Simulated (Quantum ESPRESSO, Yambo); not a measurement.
# TePb (Fm-3m): G0W0 with Yambo, start to end, part 3 of 3

Wanted: ground state, empty states, screening and self-energy for TePb (Fm-3m).

Quantum ESPRESSO 7.5 and Yambo 5.3.0; PBE and many-body steps on it, plane waves. Known limits of the many-body steps: not at the basis limit; model gap, bands may invert with spin-orbit coupling; no spin-orbit coupling; coarse k mesh.

So far. Step 3 (Bands along the symmetry lines): The gap is 0.738 eV, as in the run before at this level. Step 4 (Empty states on the mesh, 4×4×4 mesh, 122 bands): On this mesh the gap is 0.738 eV.

### 6. Screening and self-energy, 4×4×4 mesh, 122 bands, screening to 149.7 eV

G0W0 replaces the xc potential by the self-energy, built once from these orbitals. Only a window of levels is corrected, while the sums run over the empty bands that the input names.

This step: G0W0 on PBE, plane waves, norm-conserving pseudopotentials.

The input, gw1.in:

```
HF_and_locXC
gw0
dyson
ppa
em1d
rim_cut
RandQpts= 1000000
RandGvec= 1 RL
EXXRLvcs= 88 Ry
VXCRLvcs= 352 Ry
Chimod= "HARTREE"
% BndsRnXp
 1 | 122 |
%
NGsBlkXp= 11 Ry
% LongDrXp
 1 | 1 | 1 |
%
% GbndRnge
 1 | 122 |
%
DysSolver= "n"
ExtendOut
PPAPntXp= 27.21138 eV
% QPkrange
 1 | 8 | 19 | 27 |
%
```

The run is started by

```sh
$ OMP_NUM_THREADS=1 mpirun -n 4 yambo -F gw1.in -J gw1 -C gw1 > gw1.log
```

The program printed:

```text
 Yambo, version 5.3.0

 [02] CORE Variables Setup
 =========================

  [... cell, symmetries and grids as in the set-up ...]

  [02.05] Energies & Occupations
  ==============================

  [X] === General ===
  [X] Electronic Temperature                        :  0.000000  0.000000 [eV K]
  [X] Bosonic    Temperature                        :  0.000000  0.000000 [eV K]
  [X] Finite Temperature mode                       : no
  [X] El. density                                   :  0.68189E+24 [cm-3]
  [X] Fermi Level                                   :  10.58492 [eV]

  [X] === Gaps and Widths ===
  [X] Conduction Band Min                           :  0.737770 [eV]
  [X] Valence Band Max                              :  0.000000 [eV]
  [X] Filled Bands                                  :  23
  [X] Empty Bands                                   :   24  122
  [X] Direct Gap                                    :  0.737770 [eV]
  [X] Direct Gap localized at k                     :  3
  [X] Indirect Gap                                  :  0.737770 [eV]
  [X] Indirect Gap between kpts                     :  3  3
  [X] Last valence band width                       :  2.797112 [eV]
  [X] 1st conduction band width                     :  3.341498 [eV]

 [03] Transferred momenta grid and indexing
 ==========================================

 IBZ Q-points                                      :   8
 BZ  Q-points                                      :   64

 K/Q-points units:
 rlu = crystal or reduced units; cc = cartesian coordinates; iku = interal k-units

 Q [1]          [rlu]:  0.000000  0.000000  0.000000
 Q [2]          [rlu]:  0.12654E-17  0.12654E-17  0.25000
 Q [3]          [rlu]: -0.25308E-17 -0.25308E-17 -0.50000
 Q [4]          [rlu]:  0.72382E-17  0.25000      0.25000
 Q [5]          [rlu]:  0.11223E-16  0.25000      0.50000
 Q [6]          [rlu]: -0.25308E-17  0.25000     -0.25000
 Q [7]          [rlu]: -0.14476E-16 -0.50000     -0.50000
 Q [8]          [rlu]:  0.250000 -0.500000 -0.250000

 [04] Coloumb potential Random Integration (RIM)
 ===============================================

  [04.01] RIM initialization
  ==========================

  * Diagonal components only detected *

  8 x (sBL volume)        :  0.068110 [a.u.]
  sBZ random points       :  1000000
  Points outside the sBZ  :   7968281
  RL volume               :  0.544882 [a.u.]
  Integrated volume       :  0.547051 [a.u.]

  [04.02] RIM integrals
  =====================

  Gamma point sphere radius             :  0.074078 [a.u.]
  Points outside the sphere             :   800476
  [Int_sBZ(q=0) 1/q^2]*(Vol_sBZ)^(-1/3) =:  7.776341
                                 should be <:  7.795600

  Summary of Coulomb integrals for non-metallic bands |Q|[au] RIM/Bare

  Q [1] 0.100000E-4 0.997530 * Q [2] 0.222800 1.068455
  Q [4] 0.257267 1.068048 * Q [6] 0.363830 1.030576
  Q [5] 0.426629 1.023062 * Q [3] 0.445599 1.020719
  Q [7] 0.514534 1.016898 * Q [8] 0.575266 1.013869

 [05] Dipoles
 ============

  [05.01] Setup: observables and procedures
  =========================================

  [WARNING] [x,Vnl] slows the Dipoles computation. To neglect it rename the ns.kb_pp file

 [06] Dynamic Dielectric Matrix (PPA)
 ====================================

 [WR./gw1//ndb.pp]---------------------------------------------------------------
  Brillouin Zone Q/K grids (IBZ/BZ)                :    8   64    8   64
  RL vectors                                       :   7631 [WF]
  Coulomb cutoff potential                         : none
  Electronic Temperature                           :  0.000000 [K]
  Bosonic    Temperature                           :  0.000000 [K]
  PPA    diel. fun.  energies                      : Perdew, Burke & Ernzerhof(X)+Perdew, Burke & Ernzerhof(C)
  wavefunctions                                    : Perdew, Burke & Ernzerhof(X)+Perdew, Burke & Ernzerhof(C)
  Global Gauge                                     : length
  X matrix size                                    :  307
  X band range                                     :    1  122
  X e/h energy range                               : -1.000000 -1.000000 [eV]
  X Time ordering                                  : R
  X Hxc Kernel                                     : HARTREE
  X Drude frequency                                :  0.000000  0.000000
  X poles                                          :  100.0000 [o/o]
  RL vectors in the sum                            :   7631
  [r,Vnl] included                                 : yes
  Field direction                                  :  0.577350E-5  0.577350E-5  0.577350E-5
  BZ energy Double Grid                            : no
  BZ energy DbGd points                            : 0
  BZ Q point size factor                           : -1.000000
  X Optical Averaged directions                    : none

 [07] Local Exchange-Correlation + Non-Local Fock
 ================================================

 [VXC] Plane waves :   50701
 [EXS] Plane waves :   6423

 QP @ state[ 1 ] K range:   1   8
 QP @ state[ 1 ] b range:  19  27

 [xc] Functional : Perdew, Burke & Ernzerhof(X)+Perdew, Burke & Ernzerhof(C)
 [xc] LIBXC used to calculate xc functional
  PP Number of Atomic Species                      :  2
  NLCC RL compoments                               :   50701
  PP Number of Atomic Species                      :  2
  NLCC RL compoments                               :   50701

 [xc] E_xc :  -36.33992 [Ha]
      E_xc :  -72.67984 [Ry]

  Local XC kind (lXC) : Perdew, Burke & Ernzerhof(X)+Perdew, Burke & Ernzerhof(C)
  Non-Local XC kind (nlXC) : Hartree-Fock

  Corrections @ K [1] :  [eV]
 <19|nlXC|19> = -19.48504 -0.62415E-17 <19|lXC|19> = -12.91390 -0.37769E-15
 <20|nlXC|20> = -17.82674 -0.68947E-17 <20|lXC|20> = -15.32019 -0.94409E-16
 <21|nlXC|21> = -14.28355  0.81558E-17 <21|lXC|21> = -12.32322 -0.34169E-21
 <22|nlXC|22> = -14.28371 -0.94921E-17 <22|lXC|22> = -12.32322  0.18886E-15
 <23|nlXC|23> = -14.28360  0.10873E-16 <23|lXC|23> = -12.32322 -0.68980E-20
 <24|nlXC|24> = -7.103872  0.17941E-17 <24|lXC|24> = -11.61031 -0.94421E-16
 <25|nlXC|25> = -7.103704 -0.15257E-18 <25|lXC|25> = -11.61031 -0.24498E-18
 <26|nlXC|26> = -7.103499  0.78095E-19 <26|lXC|26> = -11.61031  0.37760E-15
 <27|nlXC|27> = -4.887729 -0.22081E-17 <27|lXC|27> = -9.147233 -0.65232E-20

  Corrections @ K [2] :  [eV]
 <19|nlXC|19> = -19.54102  0.11328E-16 <19|lXC|19> = -13.18727 -0.43597E-19
[...]
Corrections @ K [3] :  [eV]
[...]
Corrections @ K [4] :  [eV]
[...]
Corrections @ K [5] :  [eV]
[...]
[... 2 further k-points ...]
  Corrections @ K [8] :  [eV]
[...]
<23|nlXC|23> = -14.36149 -0.30491E-17 <23|lXC|23> = -13.09660  0.94418E-16
 <24|nlXC|24> = -7.680962 -0.47637E-17 <24|lXC|24> = -11.06424  0.10336E-16
 <25|nlXC|25> = -6.340007  0.31658E-19 <25|lXC|25> = -10.80933 -0.35402E-16
 <26|nlXC|26> = -6.339636 -0.29684E-17 <26|lXC|26> = -10.80933 -0.23562E-16
 <27|nlXC|27> = -6.077898 -0.99796E-18 <27|lXC|27> = -11.15325  0.59113E-16

  [07.01] Hartree-Fock occupations report
  =======================================

  [Hartree-Fock] === General ===
  [Hartree-Fock] Electronic Temperature             :  0.000000  0.000000 [eV K]
  [Hartree-Fock] Bosonic    Temperature             :  0.000000  0.000000 [eV K]
  [Hartree-Fock] Finite Temperature mode            : no
  [Hartree-Fock] El. density                        :  0.68189E+24 [cm-3]
  [Hartree-Fock] Fermi Level                        :  10.58492 [eV]

  [Hartree-Fock] === Gaps and Widths ===
  [Hartree-Fock] Conduction Band Min                :  3.863987 [eV]
  [Hartree-Fock] Valence Band Max                   : -0.779921 [eV]
  [Hartree-Fock] Filled Bands                       :  23
  [Hartree-Fock] Empty Bands                        :   24  122
  [Hartree-Fock] Direct Gap                         :  4.643908 [eV]
  [Hartree-Fock] Direct Gap localized at k          :  3
  [Hartree-Fock] Indirect Gap                       :  4.643908 [eV]
  [Hartree-Fock] Indirect Gap between kpts          :  3  3
  [Hartree-Fock] Last valence band width            :  4.634773 [eV]
  [Hartree-Fock] 1st conduction band width          :  4.721721 [eV]

 [08] Dyson equation: Newton solver
 ==================================

  [08.01] G0W0 (W PPA)
  ====================

  [  GW  ] Bands range     :    1  122
  [GW/PPA] G damping       :  0.100000 [eV]

  QP @ state[ 1 ] K range:   1   8
  QP @ state[ 1 ] b range:  19  27

   Sc/G bands                                       :    1  122
   Sc/G damping                                     :  0.100000 ev
   Sc bands terminator                              : no
   Sx RL components                                 :   6423

   QP @ state[ 1 ] K range                          :   1   8
   QP @ state[ 1 ] b range                          :  19  27
   GF energies kind                                 : Perdew, Burke & Ernzerhof(X)+Perdew, Burke & Ernzerhof(C)
   GF WF`s kind                                     : Perdew, Burke & Ernzerhof(X)+Perdew, Burke & Ernzerhof(C)
   Xs energies kind                                 : Perdew, Burke & Ernzerhof(X)+Perdew, Burke & Ernzerhof(C)
   Xs WF`s kind                                     : Perdew, Burke & Ernzerhof(X)+Perdew, Burke & Ernzerhof(C)

 [11] Game Over & Game summary
```

Numbers from this step:

```yaml
g0w0_gap_on_the_mesh: 0.8679 eV
starting_gap_on_the_mesh: 0.7378 eV
k_of_the_valence_top: 0, 0, -0.5
k_of_the_conduction_bottom: 0, 0, -0.5
least_direct_g0w0_gap_on_the_computed_points: 0.8679 eV
z_at_the_valence_top: 0.7980
z_at_the_conduction_bottom: 0.8069
```

The gap on the mesh goes from 0.74 eV to 0.87 eV, a correction of +0.13 eV.

Limits: finite bands, cutoff and mesh; model gap, bands may invert with spin-orbit coupling; no spin-orbit coupling; coarse k mesh. v1 is the top filled band, c1 the lowest empty one. Levels before and after the correction, in eV, zero at the valence-band top of each column:

```
           conduction bottom  valence top
Kohn-Sham               0.74         0.00
     G0W0               0.87         0.00
```

```csv
,level,energy (eV)
Kohn-Sham,(0 0 -0.5) v4,-8.586
Kohn-Sham,(0 0 -0.5) v3-v2,-0.888
Kohn-Sham,(0 0 -0.5) v1,0.000
Kohn-Sham,(0 0 -0.5) c1,0.738
Kohn-Sham,(0 0 -0.5) c2-c3,1.276
Kohn-Sham,(0 0 -0.5) c4,8.390
G0W0,(0 0 -0.5) v4,-8.836
G0W0,(0 0 -0.5) v3-v2,-1.060
G0W0,(0 0 -0.5) v1,0.000
G0W0,(0 0 -0.5) c1,0.868
G0W0,(0 0 -0.5) c2-c3,1.421
G0W0,(0 0 -0.5) c4,8.505
```

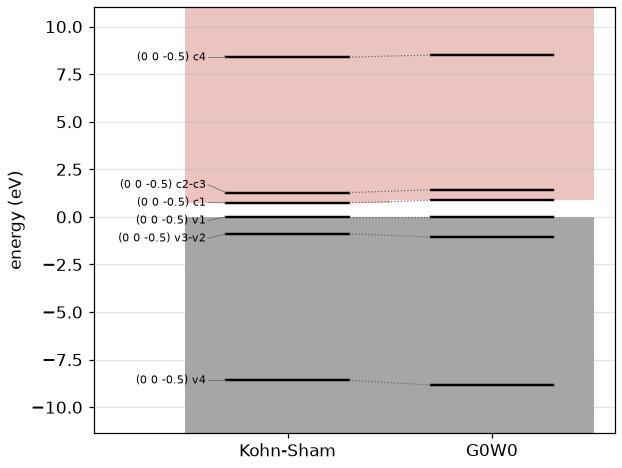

Levels before and after the correction. Shaded: valence and conduction bands.

### 7. Where the time went

Times are wall times on the hardware named with each run, good to a factor of about two.

| step | time | memory (GiB) |
| --- | --- | --- |
| ground state | 18 s | 0.39 |
| bands along the symmetry lines | 12 s | 0.3 |
| empty states on the mesh | 20 s | 0.5 |

### 8. What came out

```yaml
pbe_gap: 0.74 eV, direct
g0w0_gap_on_the_mesh: 0.87 eV
gw_settings: 4×4×4 mesh, 122 bands, screening to 149.7 eV, Godby-Needs plasmon pole
known_limits: not at the basis limit; model gap, bands may invert with spin-orbit coupling; no spin-orbit coupling; coarse k mesh
```

G0W0 moves the gap on the mesh from 0.74 eV to 0.87 eV (+0.13 eV), with Z of 0.80 and 0.81 at the edges. The dearest step here is «screening and self-energy». Against experiment, by G0W0@PBE: the direct gap of 0.87 eV lies +0.68 eV from the measured 0.19 eV (direct, 4 K, quoted 2017); the direct gap of 0.87 eV lies +0.55 eV from the measured 0.32 eV (direct, 300 K, quoted 2017); the gap of 0.87 eV lies +0.50 eV from the measured 0.37 eV (transport, 2015). An exciton line or allowed optical edge lies below the quasiparticle gap by the binding energy; a forbidden edge can push the onset above it. The calculation has static nuclei and no excitons; a measured gap holds zero-point and thermal motion, which in such lone-pair compounds can raise it as well as lower it. With atoms this heavy the missing spin-orbit coupling can matter too. Bands and cutoff are finite, so the gap is not at the basis limit. The miss can reach some tenths of an eV and take either sign; the mesh is an error of its own. The 4×4×4 mesh is coarse for this cell, which bears on the long-range parts of exchange and screening. Where an edge is built on 6p states of lead, bismuth or thallium, scalar-relativistic gaps usually stand too wide, by a few tenths to over one eV. With atoms this heavy and so narrow a gap, spin-orbit coupling can invert the bands. These scalar-relativistic gaps are then model values, not to be set against experiment, and a spin-orbit change taken from DFT can't simply be added.

[Paths, hosts, dates, memory and timing lines, banners, echoed tables and standing remarks are left out of the program output.]

[Logs are printed without paths, hosts, clocks, repeated set-up lines and the standing remarks that a program may print on its own settings, such as how far it seeks lower states.]

[Runs of the session that timed out or met a known fault of the program may be left out.]

[Hosts, paths, dates, database ids (printed as entryN), source tags and the programs' standing remarks are cut or masked in the printed files.]
